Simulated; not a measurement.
# Simulated emission lines of PbO monolayer

PbO monolayer, a = 4.713 Å and b = 5.384 Å in the plane. Computed with PBEsol (a plane-wave cutoff of 420 eV and 6 × 6 × 1 k-points). Each emission line was made from the density of states around the emitting atom, broadened by 0.5 eV (Gaussian, full width), by the core hole's lifetime and by 0.05 eV more for each eV of depth, for the lifetime of the hole that is left in the band, without transition matrix elements; energies count from the valence-band top, not from the core level.

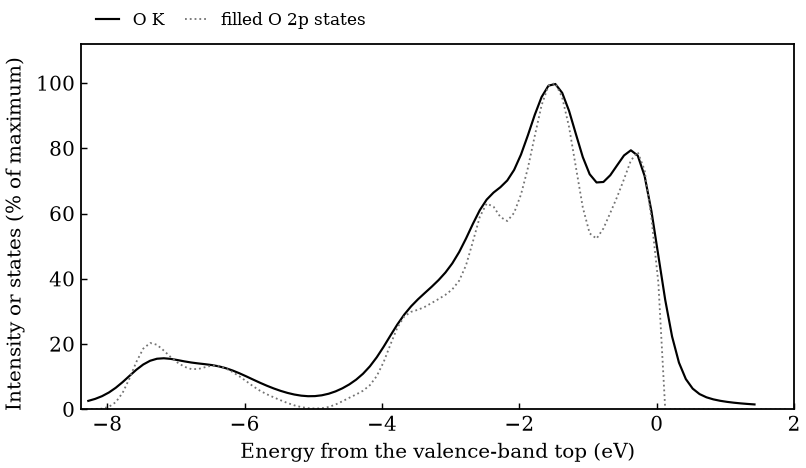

Maxima of at least 15 % of a line's height: O K at −7.2 eV (16 %), −1.5 eV (100 %) and −0.4 eV (79 %). Each line shows only some of the states around its own atom: O K the p states of O.

Spin–orbit coupling is left out. It splits the 6p states of Pb by over 1 eV, so the real states there look different.

Run time: 46 s on 4 threads of Arm Neoverse V1, shared host (SCF, states at listed k-points, fields at the nuclei and DOS, PBEsol, PbO, 8 atoms, k-mesh 6×6×1, cutoff 420 eV).
